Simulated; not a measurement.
## Surface bands of Pt(111), 13 layers

Wanted: the surface levels of Pt(111), 13 layers, and its levels against the vacuum.

Method: plane-wave DFT, PBE, built-in PAW, in the first sound run; inputs show where later runs differ.

**What experiment says.**

“Anisotropic work function of elemental crystals” (2019, arxiv:1902.07811) quotes from earlier work for Pt (clean (111) face, a compiled value): work function (clean (111) face, a compiled value) 5.91 eV.

## 1. Set-up

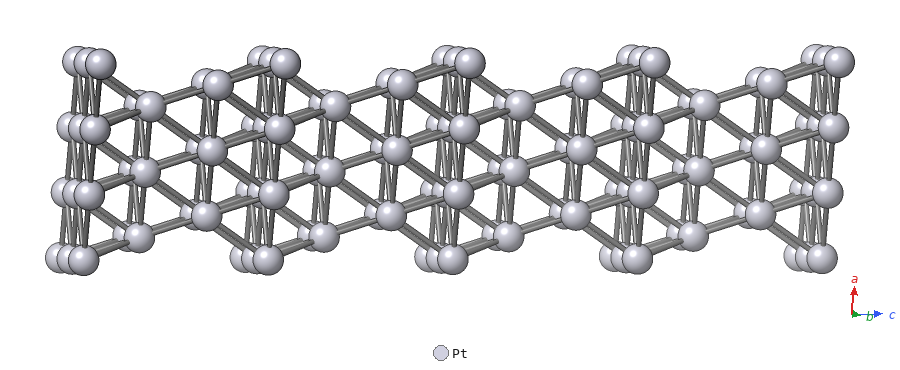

Start, viewed from the side, with the c axis across the page; platinum light grey. 3×2×1 cells are drawn. Some periodic images of atoms are drawn too.

The cell holds 13 atoms: 13 Pt. Its edges and angles: a = 2.772 Å, b = 2.772 Å, c = 45.159 Å, α = 90.0°, β = 90.0°, γ = 60.0°. Vacuum lies along c.

## 2. Relaxation

The structure is relaxed first, because levels and dipoles at a surface follow the positions of the outer atoms.

input.yaml

```yaml
crystal:
  lattice:
    - [2.7718585823, 0.0, 0.0]
    - [1.3859292911, 2.4004999479, 0.0]
    - [0.0, 0.0, 45.1585566627]
  atoms:
    - { symbol: Pt, position: [0.0, 0.0, 0.199297778] }
    - { symbol: Pt, position: [0.3333333333, 0.3333333333, 0.249414815] }
    - { symbol: Pt, position: [0.6666666667, 0.6666666667, 0.299531852] }
    - { symbol: Pt, position: [0.0, 0.0, 0.349648889] }
    - { symbol: Pt, position: [0.3333333333, 0.3333333333, 0.399765926] }
    - { symbol: Pt, position: [0.6666666667, 0.6666666667, 0.449882963] }
    - { symbol: Pt, position: [0.0, 0.0, 0.5] }
    - { symbol: Pt, position: [0.3333333333, 0.3333333333, 0.550117037] }
    - { symbol: Pt, position: [0.6666666667, 0.6666666667, 0.600234074] }
    - { symbol: Pt, position: [0.0, 0.0, 0.650351111] }
    - { symbol: Pt, position: [0.3333333333, 0.3333333333, 0.700468148] }
    - { symbol: Pt, position: [0.6666666667, 0.6666666667, 0.750585185] }
    - { symbol: Pt, position: [0.0, 0.0, 0.800702222] }
kpoints:
  mp_grid: { grid: [18, 18, 1] }
hamiltonian:
  xc: pbe
scf:
  occupations: { method: fermi_dirac, width: 0.1 }
  convergence: { dr2_threshold: 1.0e-08 }
efield:
  axis: 3
  dipole_correction: true
  ramp_position: 0.97
  ramp_width: 0.06
relax:
  f_tol: 0.01
  max_steps: 60
  constraints: [{ sites: [3, 4, 5, 6, 7, 8, 9] }]
output:
  write_potential: true
  write_density: true
  volumetric_format: npy
```

Run with:

```console
$ dft run input.yaml --threads 4 --pin off --max-ram 12288MiB --backend cpu --events-out ev --progress --plain --runs-dir out
```

Numbers of over 12 decimals in the logs are rounded to 6 here.

The log of the run:

```text
Engine: dft, aarch64-unknown-linux-gnu
Pseudopotentials: kind: paw
Pseudopotential: Pt, paw, valence charge 18, recommended cutoff 420 eV (normal), Pt.paw
Functional definition: PBE
  parameter kappa = 0.804
  parameter beta = 0.066725
  exchange = pbe_x(kappa = kappa, mu = beta*pi^2/3)
  correlation = pbe_c(beta = beta)
Crystal: 13 atoms, lattice volume = 300.478 Å³
Basis set: ecut = 420 eV, 5935 PW (Γ), exchange–correlation on 40×40×640 points (8 copies of the dense FFT grid, shifted against one another)
Bands: 141, of which v1, the nominal top of the filled ones, is band 117 counted from 1 (116 counted from 0)
Symmetry: 6 space group operations
k-points: 37 of 324 (time reversal used)
Non-local potential: Pt, projectors of the file, l = 0: 3, l = 1: 2, l = 2: 2, l = 3: 1
PAW form: soft (Blöchl's): semilocal exchange-correlation on the pseudo side does not see the compensation charge
PAW one-centre angular grid: Pt, 590 points (default); XC on 64 Gauss nodes
Initial density: superposition of atomic densities (neutral atoms: chi_scale 0, normalization atom), corrected by the library's trained network
Initial wavefunctions: pseudopotential atomic-orbital guess
Functional: x = pbe(κ = 0.804, μ = 0.219515), c = pbe(β = 0.066725)
SCF iter   1: F=—  HF=-162798.296639 eV  |F-HF|=—  |Δ(HF+E_count)|=         —  Δρ=1.68e-2  dr2=4.93e1  ethr=1.77e-3  p=0.000 e·Å  D=3.09e-13 V/Å  ΔV_dip=-0.00 eV  dr2_dipole=2.02e-9  V_vac-E_F(+/−)=5.04/5.04 eV  ⟨swp⟩=7.4  Hψ=21440  notcnv=0  defer=126
efield: sawtooth ramp at fractional position 0.9700 (set: `efield.ramp_position`, or a place that a band, a saddle search or an elastic batch's reference lends), width 0.0600; the density the first Hamiltonian is built on has a dipole p = 0.000 e·Å; the dipole correction subtracts the counter field D = 3.09e-13 V/Å, which shifts the + side's vacuum level by -0.00 eV against the − side's; the planar-averaged density in the ramp window peaks in size at 7.9e-6 e/Å³
preconditioner: auto → LDOS  [metal: Δε(μ)=0.006 eV  Ē_g=8.233 eV  σ=0.100 eV  W_gap=0.01  n_scr=36 (ndim 8)  ℏωp=24.4 eV  f_vac=0.329  D(μ)=22.41/eV (n_scr^D=274)  β→1.0]
SCF iter   2: F=—  HF=-162798.170705 eV  |F-HF|=—  |Δ(HF+E_count)|=   1.26e-1  Δρ=2.89e-3  dr2=8.83e-2  ethr=1.77e-3  p=-0.000 e·Å  D=-7.09e-6 V/Å  ΔV_dip=0.00 eV  dr2_dipole=1.05e-6  V_vac-E_F(+/−)=5.67/5.67 eV  ⟨swp⟩=1.7  Hψ=6177  notcnv=0  defer=176
SCF iter   3: F=—  HF=-162798.178045 eV  |F-HF|=—  |Δ(HF+E_count)|=   7.34e-3  Δρ=1.99e-3  dr2=4.27e-2  ethr=3.77e-5  p=0.000 e·Å  D=4.89e-6 V/Å  ΔV_dip=-0.00 eV  dr2_dipole=4.86e-11  V_vac-E_F(+/−)=5.58/5.58 eV  ⟨swp⟩=2.3  Hψ=7985  notcnv=0  defer=195
SCF iter   4: F=—  HF=-162798.173434 eV  |F-HF|=—  |Δ(HF+E_count)|=   4.61e-3  Δρ=5.32e-4  dr2=6.69e-3  ethr=1.82e-5  p=-0.000 e·Å  D=-6.46e-7 V/Å  ΔV_dip=0.00 eV  dr2_dipole=1.06e-8  V_vac-E_F(+/−)=5.65/5.65 eV  ⟨swp⟩=2.1  Hψ=7457  notcnv=0  defer=195
SCF iter   5: F=—  HF=-162798.173208 eV  |F-HF|=—  |Δ(HF+E_count)|=   2.25e-4  Δρ=2.51e-4  dr2=1.36e-3  ethr=2.86e-6  p=-0.000 e·Å  D=-4.04e-8 V/Å  ΔV_dip=0.00 eV  dr2_dipole=1.98e-9  V_vac-E_F(+/−)=5.65/5.65 eV  ⟨swp⟩=2.1  Hψ=7185  notcnv=0  defer=195
SCF iter   6: F=—  HF=-162798.173191 eV  |F-HF|=—  |Δ(HF+E_count)|=   1.70e-5  Δρ=8.34e-5  dr2=1.23e-4  ethr=5.80e-7  p=0.000 e·Å  D=2.68e-7 V/Å  ΔV_dip=-0.00 eV  dr2_dipole=6.53e-10  V_vac-E_F(+/−)=5.66/5.66 eV  ⟨swp⟩=1.5  Hψ=5868  notcnv=0  defer=195
SCF iter   7: F=—  HF=-162798.173199 eV  |F-HF|=—  |Δ(HF+E_count)|=   8.03e-6  Δρ=3.61e-5  dr2=2.08e-5  ethr=5.25e-8  p=0.000 e·Å  D=9.17e-8 V/Å  ΔV_dip=-0.00 eV  dr2_dipole=1.22e-10  V_vac-E_F(+/−)=5.66/5.66 eV  ⟨swp⟩=1.9  Hψ=6309  notcnv=0  defer=195
SCF iter   8: F=—  HF=-162798.173181 eV  |F-HF|=—  |Δ(HF+E_count)|=   1.88e-5  Δρ=1.46e-5  dr2=1.78e-6  ethr=8.88e-9  p=-0.000 e·Å  D=-2.00e-8 V/Å  ΔV_dip=0.00 eV  dr2_dipole=1.25e-11  V_vac-E_F(+/−)=5.66/5.66 eV  ⟨swp⟩=1.8  Hψ=6132  notcnv=0  defer=195
SCF iter   9: F=—  HF=-162798.173559 eV  |F-HF|=—  |Δ(HF+E_count)|=   3.79e-4  Δρ=5.90e-6  dr2=3.56e-7  ethr=7.59e-10  p=-0.000 e·Å  D=-1.96e-8 V/Å  ΔV_dip=0.00 eV  dr2_dipole=1.30e-12  V_vac-E_F(+/−)=5.66/5.66 eV  ⟨swp⟩=2.1  Hψ=7196  notcnv=0  defer=193
SCF iter  10: F=—  HF=-162798.173559 eV  |F-HF|=—  |Δ(HF+E_count)|=   6.54e-8  Δρ=2.73e-6  dr2=5.87e-8  ethr=1.52e-10  p=-0.000 e·Å  D=-6.76e-9 V/Å  ΔV_dip=0.00 eV  dr2_dipole=2.65e-11  V_vac-E_F(+/−)=5.66/5.66 eV  ⟨swp⟩=2.2  Hψ=7679  notcnv=0  defer=193
SCF iter  11: F=—  HF=-162798.173559 eV  |F-HF|=—  |Δ(HF+E_count)|=   1.18e-8  Δρ=1.17e-6  dr2=1.08e-8  ethr=4.27e-12  p=-0.000 e·Å  D=-6.59e-9 V/Å  ΔV_dip=0.00 eV  dr2_dipole=2.14e-11  V_vac-E_F(+/−)=5.66/5.66 eV  ⟨swp⟩=10.6  Hψ=37555  notcnv=0
SCF iter  12: F=-162798.173559 eV  HF=-162798.173559 eV  |F-HF|=9.34e-9  |Δ(HF+E_count)|=   2.67e-8  Δρ=5.08e-7  dr2=2.10e-9  ethr=4.27e-12  p=-0.000 e·Å  D=-1.00e-8 V/Å  ΔV_dip=0.00 eV  dr2_dipole=3.12e-12  V_vac-E_F(+/−)=5.66/5.66 eV  ⟨swp⟩=9.0  Hψ=31307  notcnv=0
SCF 1 converged in 12 iterations: F = -162798.173559 eV  dr2 = 2.10e-9
  greatest PAW one-centre occupation: 1.000 electrons in one spin orbital (limit 2), on the Pt atom at site 2 (counted from 0), in its partial waves of l = 0
relax step   1: F+E_penalty+E_count = -162798.17355943 eV  Δ(F+E_penalty+E_count) = +0.000e0 eV  max|allowed force component| = 5.548e-1 eV/Å  Δτ_max = 0.0000 Å  (12 SCF iters, accepted)
Initial density: handed on by an earlier stage of this run
Initial wavefunctions: those handed on with the density
iter 1 solved again at ethr=1.55e-3 eV; its pass at ethr=3.10e-3 eV (dr2=3.63e0 eV) is discarded
SCF iter   1: F=—  HF=-162798.331262 eV  |F-HF|=—  |Δ(HF+E_count)|=         —  Δρ=1.33e-2  dr2=3.68e0  ethr=1.55e-3  p=-0.000 e·Å  D=-1.00e-8 V/Å  ΔV_dip=0.00 eV  dr2_dipole=6.42e-10  V_vac-E_F(+/−)=5.69/5.69 eV  ⟨swp⟩=1.3  Hψ=19047  notcnv=0  defer=261
efield: sawtooth ramp at fractional position 0.9700 (set: `efield.ramp_position`, or a place that a band, a saddle search or an elastic batch's reference lends), width 0.0600; the density the first Hamiltonian is built on has a dipole p = -0.000 e·Å; the dipole correction subtracts the counter field D = -1.00e-8 V/Å, which shifts the + side's vacuum level by +0.00 eV against the − side's; the planar-averaged density in the ramp window peaks in size at 3.3e-6 e/Å³
preconditioner: auto → LDOS  [metal: Δε(μ)=0.002 eV  Ē_g=8.206 eV  σ=0.100 eV  W_gap=0.01  n_scr=36 (ndim 8)  ℏωp=24.4 eV  f_vac=0.321  D(μ)=22.40/eV (n_scr^D=274)  β→1.0]
[...]
relax step   3: F+E_penalty+E_count = -162798.26286756 eV  Δ(F+E_penalty+E_count) = -1.280e-2 eV  max|allowed force component| = 1.894e-2 eV/Å  Δτ_max = 0.0388 Å  (10 SCF iters, accepted)
SCF iter   1: F=—  HF=-162798.262780 eV  |F-HF|=—  |Δ(HF+E_count)|=         —  Δρ=6.37e-4  dr2=8.39e-3  ethr=4.05e-5  p=-0.000 e·Å  D=-1.69e-8 V/Å  ΔV_dip=0.00 eV  dr2_dipole=4.77e-11  V_vac-E_F(+/−)=5.71/5.71 eV  ⟨swp⟩=2.8  Hψ=8137  notcnv=0  defer=331
efield: sawtooth ramp at fractional position 0.9700 (set: `efield.ramp_position`, or a place that a band, a saddle search or an elastic batch's reference lends), width 0.0600; the density the first Hamiltonian is built on has a dipole p = -0.000 e·Å; the dipole correction subtracts the counter field D = -1.69e-8 V/Å, which shifts the + side's vacuum level by +0.00 eV against the − side's; the planar-averaged density in the ramp window peaks in size at 2.6e-6 e/Å³
preconditioner: auto → LDOS  [metal: Δε(μ)=0.004 eV  Ē_g=8.216 eV  σ=0.100 eV  W_gap=0.01  n_scr=36 (ndim 8)  ℏωp=24.4 eV  f_vac=0.320  D(μ)=22.95/eV (n_scr^D=274)  β→1.0]
SCF iter   2: F=—  HF=-162798.262753 eV  |F-HF|=—  |Δ(HF+E_count)|=   2.62e-5  Δρ=2.80e-4  dr2=9.05e-4  ethr=3.58e-6  p=0.000 e·Å  D=3.35e-8 V/Å  ΔV_dip=-0.00 eV  dr2_dipole=1.19e-11  V_vac-E_F(+/−)=5.70/5.70 eV  ⟨swp⟩=2.0  Hψ=6731  notcnv=0  defer=331
SCF iter   3: F=—  HF=-162798.262685 eV  |F-HF|=—  |Δ(HF+E_count)|=   6.88e-5  Δρ=1.99e-4  dr2=3.19e-4  ethr=3.87e-7  p=-0.000 e·Å  D=-1.18e-7 V/Å  ΔV_dip=0.00 eV  dr2_dipole=5.27e-12  V_vac-E_F(+/−)=5.72/5.72 eV  ⟨swp⟩=3.0  Hψ=9040  notcnv=0  defer=331
SCF iter   4: F=—  HF=-162798.262620 eV  |F-HF|=—  |Δ(HF+E_count)|=   6.47e-5  Δρ=2.99e-5  dr2=1.04e-5  ethr=1.36e-7  p=-0.000 e·Å  D=-3.50e-8 V/Å  ΔV_dip=0.00 eV  dr2_dipole=1.27e-11  V_vac-E_F(+/−)=5.71/5.71 eV  ⟨swp⟩=2.2  Hψ=7585  notcnv=0  defer=331
SCF iter   5: F=—  HF=-162798.262994 eV  |F-HF|=—  |Δ(HF+E_count)|=   3.74e-4  Δρ=1.23e-5  dr2=2.17e-6  ethr=4.46e-9  p=-0.000 e·Å  D=-2.22e-8 V/Å  ΔV_dip=0.00 eV  dr2_dipole=1.05e-11  V_vac-E_F(+/−)=5.71/5.71 eV  ⟨swp⟩=2.9  Hψ=8307  notcnv=0  defer=331
SCF iter   6: F=—  HF=-162798.262994 eV  |F-HF|=—  |Δ(HF+E_count)|=   2.50e-7  Δρ=6.54e-6  dr2=7.25e-7  ethr=9.26e-10  p=-0.000 e·Å  D=-1.68e-8 V/Å  ΔV_dip=0.00 eV  dr2_dipole=6.42e-12  V_vac-E_F(+/−)=5.71/5.71 eV  ⟨swp⟩=1.8  Hψ=5936  notcnv=0  defer=331
SCF iter   7: F=—  HF=-162798.262994 eV  |F-HF|=—  |Δ(HF+E_count)|=   1.40e-7  Δρ=2.73e-6  dr2=1.31e-7  ethr=3.10e-10  p=-0.000 e·Å  D=-2.61e-9 V/Å  ΔV_dip=0.00 eV  dr2_dipole=1.07e-11  V_vac-E_F(+/−)=5.71/5.71 eV  ⟨swp⟩=1.4  Hψ=4906  notcnv=0  defer=331
SCF iter   8: F=—  HF=-162798.262994 eV  |F-HF|=—  |Δ(HF+E_count)|=  5.82e-11  Δρ=1.11e-6  dr2=1.23e-8  ethr=5.61e-11  p=0.000 e·Å  D=1.88e-10 V/Å  ΔV_dip=-0.00 eV  dr2_dipole=3.22e-16  V_vac-E_F(+/−)=5.71/5.71 eV  ⟨swp⟩=1.8  Hψ=6219  notcnv=0  defer=331
SCF iter   9: F=-162798.262994 eV  HF=-162798.262994 eV  |F-HF|=8.73e-10  |Δ(HF+E_count)|=   9.02e-9  Δρ=3.30e-7  dr2=1.05e-9  ethr=4.27e-12  p=-0.000 e·Å  D=-1.28e-8 V/Å  ΔV_dip=0.00 eV  dr2_dipole=2.32e-13  V_vac-E_F(+/−)=5.71/5.71 eV  ⟨swp⟩=9.0  Hψ=32042  notcnv=0
SCF 4 converged in 9 iterations: F = -162798.262994 eV  dr2 = 1.05e-9
relax step   4: F+E_penalty+E_count = -162798.26299428 eV  Δ(F+E_penalty+E_count) = -1.267e-4 eV  max|allowed force component| = 4.411e-4 eV/Å  Δτ_max = 0.0079 Å  (9 SCF iters, accepted)
NSCF: frozen V_eff on 37 k-points
the band table was solved once a step of the walk had ended and its energy, with any forces and stress, was formed, with the checks that follow a solve (24881 applications of the Hamiltonian). They found nothing against the state; the energy, forces and stress were not computed again (output.eigenvalues in the input reference)
WARN: The output density's exchange-correlation potential varies sharply where the density is thin. Do not read a vacuum level from v_tot or v_xc, or from such a field of the output density. On a cell that repeats whose density bears no net charge and no dipole along the vacuum's axis use v_es (v_loc + v_h of the components); under efield.dipole_correction with no amplitude use v_es + v_field, which holds any externa [...]
SCF converged after 9 iterations
Free energy (F): -162798.262994 eV
Harris-Foulkes:  -162798.262994 eV  (|F-HF|=8.73e-10)
Internal energy: -162797.531976 eV  (E = F + TS)
E sigma→0 (E₀):  -162797.897485 eV
Entropy (-TS):   -0.731019 eV (-56.232 meV/atom)
Fermi energy:    13.248552 eV
Dipole field:    D = -0.000001 V/Å  (p = -0.000001 e·Å, saw-weighted, corrected)
Work function:   Φ+ = 5.7126 eV   Φ− = 5.7126 eV
Levels:          The Fermi level and band energies are counted from a zero that moves with the ramp; work functions are not
--- Per-component energies (eV) ---
  E_band       = -4009.319024
  E_kinetic    = 8288.435195
  E_local      = -679456.446631  (includes V_loc(G=0)·N_el)
  E_nonlocal   = 2598.507517
  E_hartree    = 336123.007180
  E_xc         = -3402.401238
  E_vxc        = -3935.835558  (∫ρ·V_xc dr)
  E_paw        = -122901.913758  (= ΣΔE_a)
  E_vpaw       = -3749.999332  (= ΣTr[D̂ρ^β])
  E_aug_tail   = 0.002667  (compensation charges beyond the density's cutoff)
  E_efield     = 0.000000  (sawtooth field / dipole correction)
  E_vefield    = 0.000000  (∫n·V_field dr)
  E_ewald      = 295953.277093
  E_smearing   = -0.731019  (= −TS)
  E_closure    = 0.000000  (closes the sum)
  Σ components = -162798.262994   (vs F -162798.262994, Δ=0.00e0)
--- Forces (eV/Å), atoms counted from 1 ---
  atom   1  Pt     0.00000000     0.00000000    -0.00022550
  atom   2  Pt    -0.00000000     0.00000000     0.00044100
  atom   3  Pt    -0.00000000    -0.00000000    -0.00038281
  atom   4  Pt     0.00000000     0.00000000    -0.43989035
  atom   5  Pt     0.00000000    -0.00000000     0.00141764
  atom   6  Pt     0.00000000     0.00000000    -0.00623494
  atom   7  Pt     0.00000000     0.00000000    -0.00000003
  atom   8  Pt    -0.00000000    -0.00000000     0.00623490
  atom   9  Pt     0.00000000     0.00000000    -0.00141763
  atom  10  Pt    -0.00000000    -0.00000000     0.43989056
  atom  11  Pt    -0.00000000     0.00000000     0.00038279
  atom  12  Pt     0.00000000    -0.00000000    -0.00044111
  atom  13  Pt    -0.00000000    -0.00000000     0.00022559
  max |Σ_I F_I| component: 9.63e-8 eV/Å
--- Band table (eV; the first three rows and the last of 37) ---
  k-point 0: bands = [... 113 lower, 11.8844, 12.1002, 12.1002, 12.2961, 12.3285, 12.3285, 12.5834, 12.5834, ... 20 higher]
  k-point 1: bands = [... 113 lower, 11.9003, 11.9511, 12.1097, 12.1931, 12.3341, 12.4147, 12.5320, 12.5885, ... 20 higher]
  k-point 2: bands = [... 113 lower, 11.8836, 11.9373, 12.0000, 12.1298, 12.2330, 12.3457, 12.5817, 12.6000, ... 20 higher]
  k-point 36: bands = [... 113 lower, 12.9769, 13.0685, 13.0727, 13.0727, 17.6866, 17.6872, 17.6872, 17.9406, ... 20 higher]
--- Relaxed structure (4 steps of the walk, 4 accepted, 0 SCFs on fresh bases) ---
  F+E_penalty+E_count = -162798.26299428 eV   max|allowed force component| = 4.411e-4 eV/Å
  atoms:
    - { symbol: Pt, position: [1.5748094150783812e-18, 1.5748094150215643e-18, 0.194774] }
    - { symbol: Pt, position: [0.333333, 0.333333, 0.246726] }
    - { symbol: Pt, position: [0.666667, 0.666667, 0.298163] }
    - { symbol: Pt, position: [0.0, 0.0, 0.349648889] }
    - { symbol: Pt, position: [0.333333, 0.333333, 0.399766] }
    - { symbol: Pt, position: [0.666667, 0.666667, 0.449882963] }
    - { symbol: Pt, position: [0.0, 0.0, 0.5] }
    - { symbol: Pt, position: [0.333333, 0.333333, 0.550117] }
    - { symbol: Pt, position: [0.666667, 0.666667, 0.600234] }
    - { symbol: Pt, position: [0.0, 0.0, 0.650351111] }
    - { symbol: Pt, position: [0.333333, 0.333333, 0.701837] }
    - { symbol: Pt, position: [0.666667, 0.666667, 0.753274] }
    - { symbol: Pt, position: [-1.5748104896195592e-18, -1.5748104895627475e-18, 0.805226] }
```

It took 4.2 min on 4 threads of Arm Neoverse V1, shared host; peak memory 1.8 GiB.

Step by step:

| step | energy less that of the first step (eV) | largest force component (eV/Å) |
| --- | --- | --- |
| 1 | 0.0000 | 0.5548 |
| 2 | -0.0765 | 0.3137 |
| 3 | -0.0893 | 0.0189 |
| 4 | -0.0894 | 0.0004 |

Forces are held to the 6 operations that the run works with; a distortion that breaks them can't arise in this run.

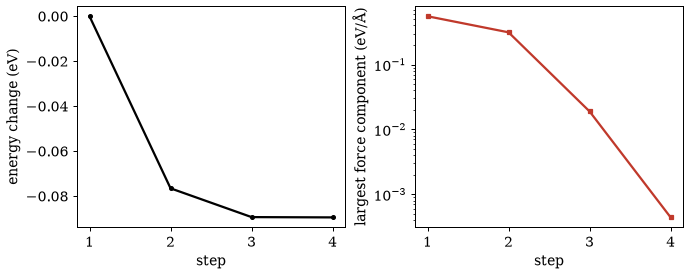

Energy and largest force along the relaxation.

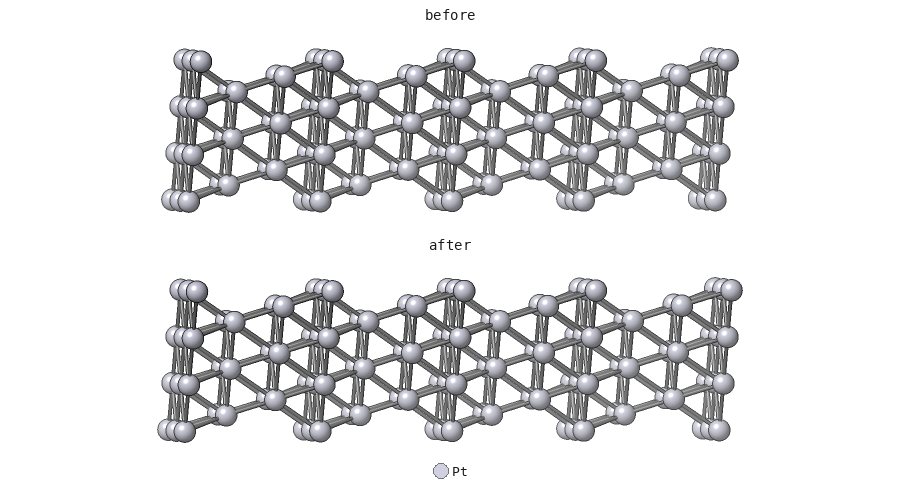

The structure before and after the relaxation, drawn at the same scale.

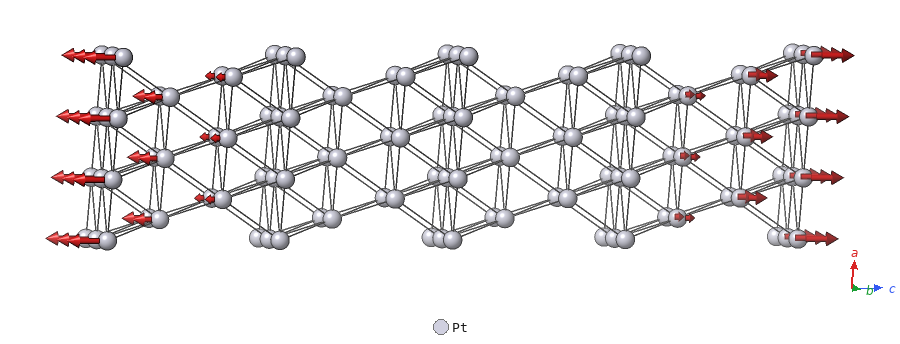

Displacements in the relaxation, exaggerated; the longest in the cell stands for 0.20 Å. 3×2×1 cells are drawn. Some periodic images of atoms are drawn too.

The atoms that moved most (Å):

| atom | dx | dy | dz | length |
| --- | --- | --- | --- | --- |
| Pt13 | 0.000 | 0.000 | 0.204 | 0.204 |
| Pt1 | 0.000 | 0.000 | -0.204 | 0.204 |
| Pt12 | 0.000 | 0.000 | 0.121 | 0.121 |
| Pt2 | 0.000 | 0.000 | -0.121 | 0.121 |
| Pt11 | 0.000 | 0.000 | 0.062 | 0.062 |
| Pt3 | 0.000 | 0.000 | -0.062 | 0.062 |

Numbers from this step:

- energy at zero smearing: -162797.8975 eV
- work function, upper face: 5.713 eV

The relaxation took 4 steps and lowered the energy by 0.089 eV; the largest force on the free atoms ends at 4.4e-4 eV/Å.

The work function of the upper face is 5.71 eV.

(Part 1 of 3 ends here.)

[Logs are printed without paths, hosts, clocks, repeated set-up lines and the standing remarks that a program may print on its own settings, such as how far it seeks lower states.]

[Hosts, paths, dates, database ids (printed as entryN), source tags and the programs' standing remarks are cut or masked in the printed files.]

[Maps of the electrostatic potential energy from the program leave out the sawtooth potential of an applied field or a dipole correction, so their vacuum need not be flat; planar profiles and work functions include it.]
